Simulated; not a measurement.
# Te: zone-centre modes as displacements

Tellurium (Te, space group P3₁21, No. 152). The arrows show how the atoms move in one of the vibrations at the zone centre; half a period later all arrows turn round. Modes computed with PBEsol by linear response (a plane-wave cutoff of 420 eV and 12 × 12 × 8 k-points), at the computed lattice constants.

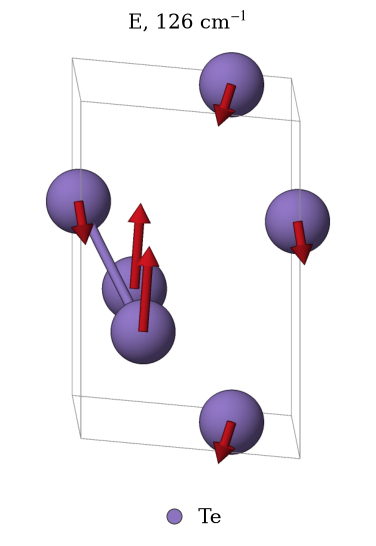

The E mode at 126 cm⁻¹ is twofold, so the motion can also point elsewhere.

Its chains are held together partly by dispersion forces, which PBEsol leaves out, so the cell and its soft modes are uncertain.

Run time: 2.6 min on 4 threads of Arm Neoverse N1, shared host (DFPT phonons, PBEsol, Te, 3 atoms, k-mesh 12×12×8, cutoff 420 eV).
